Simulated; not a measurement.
## CH4AlBrO: geometry relaxation

System: CH4AlBrO.
Method: RKS PBE0-D4/def2-TZVP.

Figures and captions count atoms from 1; the log counts them from 0 in places.

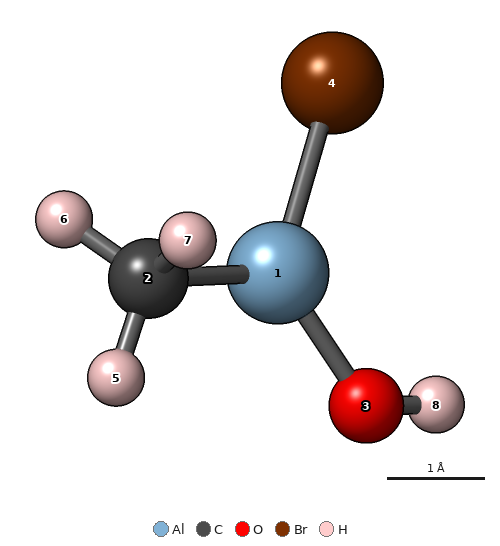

Figure 1. The structure as given in the input (ball-and-stick view, seen at a tilt; atoms are numbered from 1 in the order of the input). Sticks mark near contacts. Bond lengths as drawn: Al–Br 2.27 Å, Al–C 1.93 Å, Al–O 1.69 Å, C–H 1.09 Å and H–O 0.96 Å.

### The input
```yaml
crystal:
  periodic: [false, false, false]
  atoms:
    - {symbol: Al, position_ang: [-0.199903, 0.417559, 0.475579]}
    - {symbol: C, position_ang: [0.067824, 0.515760, -1.433656]}
    - {symbol: O, position_ang: [-1.606370, -0.272662, 1.115273]}
    - {symbol: Br, position_ang: [1.228182, 1.441674, 1.916309]}
    - {symbol: H, position_ang: [-0.537341, -0.229211, -1.955716]}
    - {symbol: H, position_ang: [1.116942, 0.361279, -1.697155]}
    - {symbol: H, position_ang: [-0.218079, 1.501847, -1.811408]}
    - {symbol: H, position_ang: [-1.805511, -0.271913, 2.050271]}
basis:
  gaussian: {orbitals: def2-TZVP}
hamiltonian: {xc: pbe0, dispersion: d4}
relax: {f_tol: 0.005, max_steps: 200}
```

Launch command:
```bash
dft run in.yaml --threads 8 --pin off --events-out ev --progress --plain --max-ram 19148MiB
```

### What the program printed
```
Functional definition: PBE0
  name "PBE0"
  cite "Adamo & Barone, J. Chem. Phys. 110, 6158 (1999) doi:10.1063/1.478522"
  cite "Perdew, Burke & Ernzerhof, Phys. Rev. Lett. 77, 3865 (1996) doi:10.1103/PhysRevLett.77.3865"
  parent pbe
  parameter a = 0.25
  parameter kappa = 0.804
  parameter beta = 0.06672455060314922
  exchange = (1 - a)*pbe_x(kappa = kappa, mu = beta*pi^2/3) + a*exact_x
  correlation = pbe_c(beta = beta)
1199 factors; their error is unknown
mean field evaluation 1: about -79772.1697 eV, gradient 7.5e1 eV
mean field evaluation 2: about -79754.7243 eV, gradient 1.2e2 eV
mean field evaluation 4: about -79782.6361 eV, gradient 6.5e0 eV
mean field evaluation 8: about -79783.1743 eV, gradient 4.6e-1 eV
mean field evaluation 16: about -79783.1745 eV, gradient 5.3e-5 eV
mean field -79783.17446932 eV, -2931.9775827694 hartree, gradient 5.3e-5 eV, S^2 0.000000; 0 other end points of the search recorded, 0 dependent functions left out
the calculation of the forces begins
reference -79783.17449897 eV, -2931.9775838593 hartree; 33, 33 occupied and 138, 138 virtual orbitals, 1199 factors
relax step   1: F+E_penalty+E_count = -79783.30301141 eV  Δ(F+E_penalty+E_count) = +0.000e0 eV  max|allowed force component| = 2.454e-1 eV/Å  Δτ_max = 0.0000 Å  (26 SCF iters, accepted)
these checks for a lower state are left out or cut short: starts, cluster_reference, orbital_swaps, neighbouring_geometries, increment
1199 factors; their error is unknown
mean field -79783.17980194 eV, -2931.9777787395 hartree, gradient 2.6e-5 eV, S^2 0.000000; 0 other end points of the search recorded, 0 dependent functions left out
[... from here on the field's lines of each further geometry are left out, up to the last ...]
relax step   2: F+E_penalty+E_count = -79783.30826742 eV  Δ(F+E_penalty+E_count) = -5.256e-3 eV  max|allowed force component| = 1.744e-1 eV/Å  Δτ_max = 0.0729 Å  (30 SCF iters, accepted)
relax step   3: F+E_penalty+E_count = -79783.31126657 eV  Δ(F+E_penalty+E_count) = -2.999e-3 eV  max|allowed force component| = 7.116e-2 eV/Å  Δτ_max = 0.0238 Å  (30 SCF iters, accepted)
relax step   4: F+E_penalty+E_count = -79783.31167194 eV  Δ(F+E_penalty+E_count) = -4.054e-4 eV  max|allowed force component| = 5.689e-2 eV/Å  Δτ_max = 0.0100 Å  (32 SCF iters, accepted)
relax step   5: F+E_penalty+E_count = -79783.31200280 eV  Δ(F+E_penalty+E_count) = -3.309e-4 eV  max|allowed force component| = 4.867e-2 eV/Å  Δτ_max = 0.0156 Å  (32 SCF iters, accepted)
relax step   6: F+E_penalty+E_count = -79783.31217040 eV  Δ(F+E_penalty+E_count) = -1.676e-4 eV  max|allowed force component| = 2.824e-2 eV/Å  Δτ_max = 0.0192 Å  (31 SCF iters, accepted)
relax step   7: F+E_penalty+E_count = -79783.31229249 eV  Δ(F+E_penalty+E_count) = -1.221e-4 eV  max|allowed force component| = 2.920e-2 eV/Å  Δτ_max = 0.0238 Å  (30 SCF iters, accepted)
relax step   8: F+E_penalty+E_count = -79783.31242331 eV  Δ(F+E_penalty+E_count) = -1.308e-4 eV  max|allowed force component| = 1.870e-2 eV/Å  Δτ_max = 0.0088 Å  (32 SCF iters, accepted)
relax step   9: F+E_penalty+E_count = -79783.31260061 eV  Δ(F+E_penalty+E_count) = -1.773e-4 eV  max|allowed force component| = 3.656e-2 eV/Å  Δτ_max = 0.0361 Å  (30 SCF iters, accepted)
relax step  10: F+E_penalty+E_count = -79783.31267474 eV  Δ(F+E_penalty+E_count) = -7.413e-5 eV  max|allowed force component| = 4.245e-2 eV/Å  Δτ_max = 0.0150 Å  (32 SCF iters, accepted)
relax step  11: F+E_penalty+E_count = -79783.31278064 eV  Δ(F+E_penalty+E_count) = -1.059e-4 eV  max|allowed force component| = 4.587e-2 eV/Å  Δτ_max = 0.0237 Å  (30 SCF iters, accepted)
relax step  12: F+E_penalty+E_count = -79783.31285246 eV  Δ(F+E_penalty+E_count) = -7.182e-5 eV  max|allowed force component| = 3.414e-2 eV/Å  Δτ_max = 0.0108 Å  (32 SCF iters, accepted)
relax step  13: F+E_penalty+E_count = -79783.31294806 eV  Δ(F+E_penalty+E_count) = -9.560e-5 eV  max|allowed force component| = 2.186e-2 eV/Å  Δτ_max = 0.0203 Å  (30 SCF iters, accepted)
relax step  14: F+E_penalty+E_count = -79783.31300589 eV  Δ(F+E_penalty+E_count) = -5.783e-5 eV  max|allowed force component| = 1.582e-2 eV/Å  Δτ_max = 0.0249 Å  (31 SCF iters, accepted)
relax step  15: F+E_penalty+E_count = -79783.31303037 eV  Δ(F+E_penalty+E_count) = -2.448e-5 eV  max|allowed force component| = 1.566e-2 eV/Å  Δτ_max = 0.0285 Å  (31 SCF iters, accepted)
relax step  16: F+E_penalty+E_count = -79783.31304322 eV  Δ(F+E_penalty+E_count) = -1.285e-5 eV  max|allowed force component| = 1.900e-2 eV/Å  Δτ_max = 0.0086 Å  (31 SCF iters, accepted)
relax step  17: F+E_penalty+E_count = -79783.31303937 eV  Δ(F+E_penalty+E_count) = +3.848e-6 eV  max|allowed force component| = 8.485e-3 eV/Å  Δτ_max = 0.0053 Å  (32 SCF iters, rejected (line search))
the calculation of the forces begins
reference -79783.18441723 eV, -2931.9779483484 hartree; 33, 33 occupied and 138, 138 virtual orbitals, 1199 factors
relax step  18: F+E_penalty+E_count = -79783.31305606 eV  Δ(F+E_penalty+E_count) = -1.284e-5 eV  max|allowed force component| = 4.754e-3 eV/Å  Δτ_max = 0.0026 Å  (33 SCF iters, accepted)
```

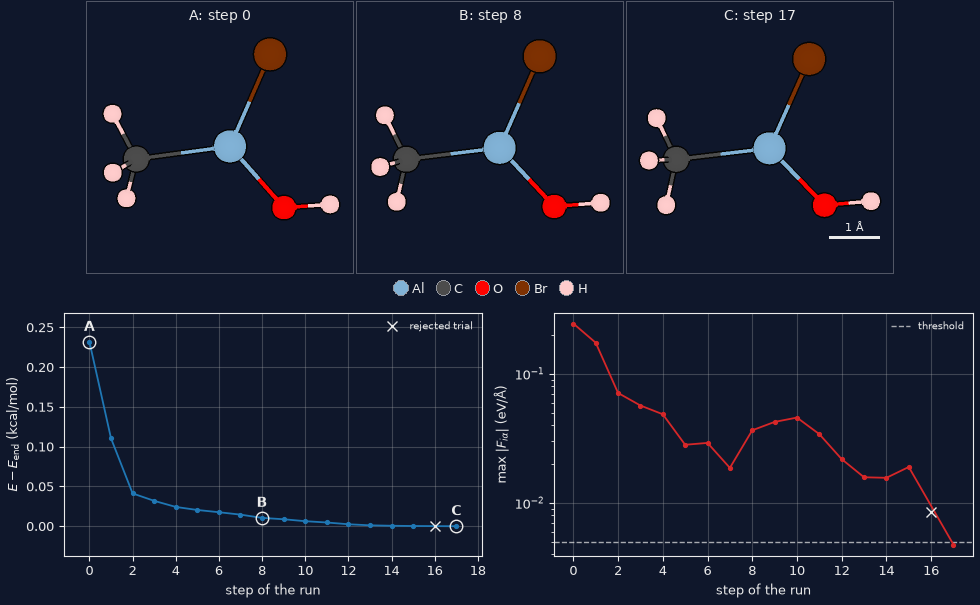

Figure 2. Frames of the relaxation (ball-and-stick view, seen at a tilt) above the curves, on which the letters mark them (the first geometry is step 0 here and step 1 in the log).

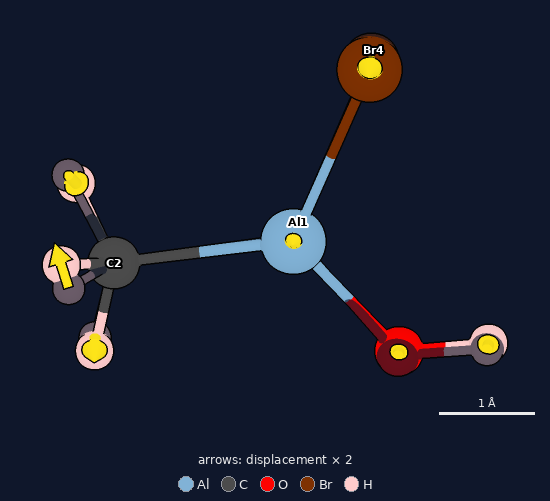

Figure 3. Start (faint) and end (solid) with the displacements as yellow arrows, magnified 2 times (ball-and-stick view, seen at a tilt). The two geometries are laid on each other by the best rigid fit. The largest moves after the best rigid fit, 0.26 Å, are those of H6 and H7. By element the largest moves are H 0.26 Å, Br 0.19 Å, O 0.11 Å, Al 0.09 Å, C 0.01 Å. Among the contacts that change: Al1–Br4 2.272 → 2.266 Å. The energy falls by 0.23 kcal/mol in 17 geometry steps. The largest force component goes from 0.25 to 0.0048 eV/Å. The line search rejected the trial step at point 16 (counted from 0) and went back. (Atoms are counted from 1 in the order of the input.)

```
1199 factors; their error is unknown
mean field -79783.18438745 eV, -2931.9779472541 hartree, gradient 1.7e-5 eV, S^2 0.000000; 1 other end points of the search recorded, 0 dependent functions left out
the calculation of the forces begins
reference -79783.18441723 eV, -2931.9779483484 hartree; 33, 33 occupied and 138, 138 virtual orbitals, 1199 factors
Total energy: -79783.31308583 eV, -2931.9826768325 hartree
Atom 0 at    -0.246802     0.493922     0.469058 Å, force    -0.000080    -0.000317    -0.002612 eV/Å
Atom 1 at     0.059178     0.523768    -1.436163 Å, force    -0.000290     0.000808    -0.003738 eV/Å
Atom 2 at    -1.546948    -0.361966     1.125239 Å, force     0.003382     0.001611     0.002767 eV/Å
Atom 3 at     1.118836     1.600416     1.899129 Å, force    -0.000310    -0.000284     0.000395 eV/Å
Atom 4 at    -0.694328    -0.060814    -1.968030 Å, force     0.003080     0.002534     0.002166 eV/Å
Atom 5 at     1.045845     0.118306    -1.676806 Å, force    -0.003353     0.001374     0.000710 eV/Å
Atom 6 at     0.035201     1.548638    -1.816896 Å, force     0.000015    -0.004754     0.001590 eV/Å
Atom 7 at    -1.725238    -0.397936     2.063966 Å, force    -0.002445    -0.000971    -0.001277 eV/Å
Dipole moment:    -0.091204    -0.074819    -0.099690 e Å
```

### Trajectory as extended XYZ (Å, eV, eV/Å), 18 frames, from step=1 to step=18
```
8
Properties=species:S:1:pos:R:3:forces:R:3 step=1 energy=-79783.30301
Al   -0.1999    0.4176    0.4756   -0.1475   0.2454   0.0474
C     0.0678    0.5158   -1.4337    0.0592  -0.1381  -0.0196
O    -1.6064   -0.2727    1.1153    0.1144  -0.0296  -0.0364
Br    1.2282    1.4417    1.9163   -0.0231  -0.0943  -0.0402
H    -0.5373   -0.2292   -1.9557    0.0056   0.0083   0.0001
H     1.1169    0.3613   -1.6972   -0.0074   0.0063  -0.0158
H    -0.2181    1.5018   -1.8114   -0.0041   0.0134   0.0497
H    -1.8055   -0.2719    2.0503    0.0028  -0.0114   0.0149
8
Properties=species:S:1:pos:R:3:forces:R:3 step=2 energy=-79783.30827
Al   -0.2325    0.4827    0.4718   -0.0339  -0.1744   0.0551
C     0.0663    0.5172   -1.4359   -0.0148   0.0196   0.0020
O    -1.5823   -0.3127    1.1193    0.0737   0.1468  -0.0292
Br    1.2274    1.4382    1.9206   -0.0397   0.0160  -0.0221
H    -0.5549   -0.2191   -1.9513   -0.0021   0.0165   0.0255
H     1.1136    0.3321   -1.6884   -0.0226   0.0147   0.0327
H    -0.1905    1.5065   -1.8269    0.0139  -0.0029  -0.0391
H    -1.8013   -0.2805    2.0502    0.0256  -0.0364  -0.0249
8
Properties=species:S:1:pos:R:3:forces:R:3 step=3 energy=-79783.31127
Al   -0.2245    0.4655    0.4724   -0.0650  -0.0337   0.0350
C     0.0667    0.5169   -1.4354    0.0021  -0.0204  -0.0012
O    -1.5946   -0.2925    1.1166    0.0712   0.0646   0.0040
Br    1.2242    1.4411    1.9187   -0.0202  -0.0119  -0.0153
H    -0.5522   -0.2203   -1.9520   -0.0002   0.0095   0.0128
H     1.1142    0.3364   -1.6886   -0.0096   0.0075   0.0117
H    -0.1937    1.5057   -1.8248    0.0072   0.0029  -0.0106
H    -1.7943   -0.2883    2.0526    0.0145  -0.0185  -0.0364
8
Properties=species:S:1:pos:R:3:forces:R:3 step=4 energy=-79783.31167
Al   -0.2260    0.4670    0.4719   -0.0569  -0.0171   0.0206
C     0.0664    0.5171   -1.4354   -0.0002  -0.0134  -0.0010
O    -1.5974   -0.2866    1.1159    0.0555   0.0396   0.0209
Br    1.2212    1.4427    1.9181   -0.0087  -0.0083  -0.0065
H    -0.5546   -0.2186   -1.9514   -0.0001   0.0060   0.0077
H     1.1136    0.3325   -1.6863   -0.0050   0.0038   0.0068
H    -0.1893    1.5063   -1.8271    0.0063   0.0005  -0.0061
H    -1.7881   -0.2961    2.0538    0.0090  -0.0111  -0.0424
8
Properties=species:S:1:pos:R:3:forces:R:3 step=5 energy=-79783.31200
Al   -0.2306    0.4735    0.4710   -0.0238  -0.0101  -0.0031
C     0.0654    0.5180   -1.4356   -0.0059   0.0081  -0.0014
O    -1.5988   -0.2816    1.1153    0.0182   0.0086   0.0467
Br    1.2163    1.4455    1.9178    0.0049   0.0027   0.0050
H    -0.5604   -0.2144   -1.9499    0.0000   0.0012   0.0012
H     1.1119    0.3236   -1.6816   -0.0007  -0.0015   0.0021
H    -0.1796    1.5080   -1.8326    0.0059  -0.0062  -0.0018
H    -1.7785   -0.3084    2.0550    0.0015  -0.0026  -0.0487
8
Properties=species:S:1:pos:R:3:forces:R:3 step=6 energy=-79783.31217
Al   -0.2308    0.4781    0.4701   -0.0166  -0.0077   0.0282
C     0.0644    0.5196   -1.4363   -0.0029  -0.0018   0.0031
O    -1.5898   -0.2871    1.1188   -0.0036  -0.0048  -0.0145
Br    1.2105    1.4591    1.9169    0.0074   0.0060  -0.0012
H    -0.5737   -0.2026   -1.9495   -0.0029  -0.0010  -0.0037
H     1.1074    0.3050   -1.6806    0.0020  -0.0005  -0.0011
H    -0.1613    1.5130   -1.8350    0.0033   0.0033  -0.0034
H    -1.7810   -0.3207    2.0550    0.0132   0.0065  -0.0075
8
Properties=species:S:1:pos:R:3:forces:R:3 step=7 energy=-79783.31229
Al   -0.2331    0.4789    0.4728    0.0034   0.0008  -0.0292
C     0.0631    0.5194   -1.4340    0.0033   0.0020   0.0263
O    -1.5874   -0.2981    1.1157   -0.0022  -0.0023   0.0024
Br    1.2072    1.4792    1.9062    0.0001   0.0025   0.0147
H    -0.5891   -0.1878   -1.9499   -0.0028  -0.0015  -0.0100
H     1.1024    0.2838   -1.6752   -0.0016  -0.0009  -0.0093
H    -0.1396    1.5196   -1.8278    0.0030   0.0014  -0.0111
H    -1.7778   -0.3307    2.0518   -0.0032  -0.0020   0.0162
8
Properties=species:S:1:pos:R:3:forces:R:3 step=8 energy=-79783.31242
Al   -0.2343    0.4808    0.4722    0.0066   0.0020  -0.0187
C     0.0627    0.5199   -1.4345    0.0031   0.0062   0.0097
O    -1.5854   -0.2993    1.1176   -0.0080  -0.0070  -0.0002
Br    1.2024    1.4835    1.9083   -0.0002   0.0024   0.0081
H    -0.5939   -0.1826   -1.9515   -0.0009   0.0002  -0.0034
H     1.1004    0.2763   -1.6757   -0.0035  -0.0022  -0.0038
H    -0.1313    1.5211   -1.8306    0.0019  -0.0034  -0.0016
H    -1.7747   -0.3353    2.0538    0.0010   0.0018   0.0100
8
Properties=species:S:1:pos:R:3:forces:R:3 step=9 energy=-79783.31260
Al   -0.2365    0.4835    0.4714    0.0062   0.0106  -0.0121
C     0.0615    0.5204   -1.4356    0.0142   0.0179  -0.0241
O    -1.5776   -0.3106    1.1203   -0.0112  -0.0140  -0.0019
Br    1.1835    1.5078    1.9098   -0.0005  -0.0009  -0.0024
H    -0.6174   -0.1589   -1.9567    0.0166   0.0156   0.0134
H     1.0915    0.2421   -1.6767   -0.0317   0.0029   0.0037
H    -0.0962    1.5296   -1.8304    0.0044  -0.0366   0.0177
H    -1.7631   -0.3497    2.0573    0.0020   0.0044   0.0056
8
Properties=species:S:1:pos:R:3:forces:R:3 step=10 energy=-79783.31267
Al   -0.2392    0.4864    0.4708    0.0131  -0.0053  -0.0083
C     0.0613    0.5210   -1.4357    0.0112   0.0215  -0.0295
O    -1.5732   -0.3191    1.1212   -0.0108  -0.0027  -0.0002
Br    1.1766    1.5171    1.9089   -0.0026   0.0030  -0.0019
H    -0.6266   -0.1486   -1.9577    0.0184   0.0185   0.0136
H     1.0876    0.2280   -1.6766   -0.0372   0.0066   0.0083
H    -0.0816    1.5329   -1.8296    0.0054  -0.0425   0.0161
H    -1.7591   -0.3533    2.0583    0.0024   0.0009   0.0019
8
Properties=species:S:1:pos:R:3:forces:R:3 step=11 energy=-79783.31278
Al   -0.2402    0.4858    0.4703    0.0003  -0.0015  -0.0043
C     0.0617    0.5211   -1.4357    0.0096   0.0132  -0.0317
O    -1.5702   -0.3272    1.1213    0.0065   0.0014   0.0016
Br    1.1644    1.5346    1.9060   -0.0013   0.0000   0.0011
H    -0.6411   -0.1317   -1.9594    0.0226   0.0204   0.0113
H     1.0812    0.2055   -1.6778   -0.0432   0.0125   0.0086
H    -0.0589    1.5377   -1.8249    0.0079  -0.0459   0.0140
H    -1.7511   -0.3617    2.0596   -0.0024  -0.0001  -0.0007
8
Properties=species:S:1:pos:R:3:forces:R:3 step=12 energy=-79783.31285
Al   -0.2405    0.4858    0.4700   -0.0042  -0.0035   0.0011
C     0.0615    0.5214   -1.4357    0.0053   0.0068  -0.0283
O    -1.5667   -0.3333    1.1218    0.0092   0.0072   0.0020
Br    1.1587    1.5422    1.9055   -0.0016  -0.0002   0.0004
H    -0.6475   -0.1234   -1.9606    0.0185   0.0160   0.0101
H     1.0773    0.1955   -1.6783   -0.0326   0.0109   0.0067
H    -0.0484    1.5394   -1.8233    0.0072  -0.0341   0.0105
H    -1.7487   -0.3633    2.0601   -0.0017  -0.0031  -0.0024
8
Properties=species:S:1:pos:R:3:forces:R:3 step=13 energy=-79783.31295
Al   -0.2419    0.4873    0.4694   -0.0092  -0.0036   0.0088
C     0.0609    0.5219   -1.4359   -0.0008  -0.0011  -0.0219
O    -1.5623   -0.3403    1.1228    0.0121   0.0080   0.0034
Br    1.1483    1.5558    1.9049   -0.0013  -0.0010  -0.0019
H    -0.6588   -0.1084   -1.9632    0.0097   0.0087   0.0083
H     1.0699    0.1770   -1.6783   -0.0117   0.0045   0.0040
H    -0.0283    1.5418   -1.8218    0.0034  -0.0126   0.0053
H    -1.7420   -0.3707    2.0616   -0.0021  -0.0030  -0.0060
8
Properties=species:S:1:pos:R:3:forces:R:3 step=14 energy=-79783.31301
Al   -0.2444    0.4898    0.4692   -0.0052  -0.0033   0.0072
C     0.0600    0.5228   -1.4358   -0.0034  -0.0025  -0.0158
O    -1.5568   -0.3496    1.1236    0.0118   0.0095   0.0047
Br    1.1375    1.5729    1.9019   -0.0033  -0.0017  -0.0012
H    -0.6725   -0.0903   -1.9653    0.0060   0.0055   0.0052
H     1.0609    0.1546   -1.6769   -0.0029   0.0005   0.0016
H    -0.0037    1.5448   -1.8199    0.0005  -0.0041   0.0026
H    -1.7354   -0.3806    2.0626   -0.0035  -0.0039  -0.0043
8
Properties=species:S:1:pos:R:3:forces:R:3 step=15 energy=-79783.31303
Al   -0.2461    0.4926    0.4683   -0.0064  -0.0017   0.0085
C     0.0592    0.5234   -1.4367    0.0091   0.0046  -0.0139
O    -1.5494   -0.3584    1.1252    0.0069   0.0041  -0.0004
Br    1.1222    1.5917    1.9019    0.0006  -0.0001  -0.0034
H    -0.6887   -0.0692   -1.9680    0.0082   0.0062   0.0049
H     1.0504    0.1282   -1.6770   -0.0152   0.0049   0.0013
H     0.0245    1.5480   -1.8185   -0.0001  -0.0157   0.0052
H    -1.7263   -0.3918    2.0643   -0.0032  -0.0023  -0.0022
8
Properties=species:S:1:pos:R:3:forces:R:3 step=16 energy=-79783.31304
Al   -0.2465    0.4931    0.4688   -0.0024   0.0035  -0.0011
C     0.0592    0.5237   -1.4365    0.0016  -0.0016   0.0190
O    -1.5479   -0.3608    1.1251    0.0054   0.0006   0.0005
Br    1.1196    1.5987    1.8993   -0.0001  -0.0014  -0.0004
H    -0.6929   -0.0623   -1.9677   -0.0090  -0.0082  -0.0088
H     1.0465    0.1208   -1.6765    0.0093  -0.0056  -0.0048
H     0.0330    1.5480   -1.8169   -0.0014   0.0137  -0.0050
H    -1.7253   -0.3969    2.0640   -0.0034  -0.0010   0.0005
8
Properties=species:S:1:pos:R:3:forces:R:3 step=17 energy=-79783.31304 accepted=F
Al   -0.2480    0.4954    0.4689    0.0073  -0.0085  -0.0031
C     0.0589    0.5241   -1.4363   -0.0022   0.0021   0.0061
O    -1.5447   -0.3651    1.1256   -0.0015   0.0069   0.0026
Br    1.1181    1.6017    1.8988   -0.0023   0.0021   0.0002
H    -0.6957   -0.0587   -1.9682   -0.0022  -0.0010  -0.0021
H     1.0445    0.1160   -1.6761    0.0024  -0.0015   0.0003
H     0.0381    1.5487   -1.8172   -0.0009   0.0030  -0.0027
H    -1.7255   -0.3978    2.0639   -0.0006  -0.0031  -0.0013
8
Properties=species:S:1:pos:R:3:forces:R:3 step=18 energy=-79783.31306
Al   -0.2468    0.4939    0.4691   -0.0001  -0.0003  -0.0026
C     0.0592    0.5238   -1.4362   -0.0003   0.0008  -0.0037
O    -1.5469   -0.3620    1.1252    0.0034   0.0016   0.0028
Br    1.1188    1.6004    1.8991   -0.0003  -0.0003   0.0004
H    -0.6943   -0.0608   -1.9680    0.0031   0.0025   0.0022
H     1.0458    0.1183   -1.6768   -0.0034   0.0014   0.0007
H     0.0352    1.5486   -1.8169    0.0000  -0.0048   0.0016
H    -1.7252   -0.3979    2.0640   -0.0024  -0.0010  -0.0013
```

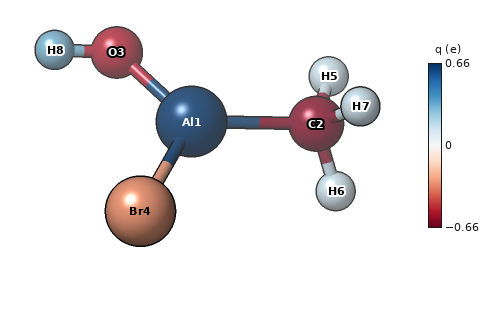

Figure 4. Mulliken charges, as the colour of each atom (ball-and-stick view, seen at a tilt; atoms are numbered from 1 in the order of the input; Mulliken charges depend strongly on the basis). By element: Al +0.63, C −0.61, O −0.53, Br −0.28 and H +0.15 to +0.32 e.

### Results in brief

```tsv
quantity	value
outcome	converged
total energy	−79783.3131 eV
mean-field energy	−79783.1844 eV
dispersion energy	−0.1287 eV
SCF solution under orbital rotations	stable
largest force (length of the vector) at the end	0.005 eV/Å
dipole moment	0.74 D
hardware	8 threads of Intel Xeon @ 2.90GHz, 31 GiB of memory available, shared host
wall time	27 s (CPU time 2.6 min)
peak memory	0.49 GiB
```
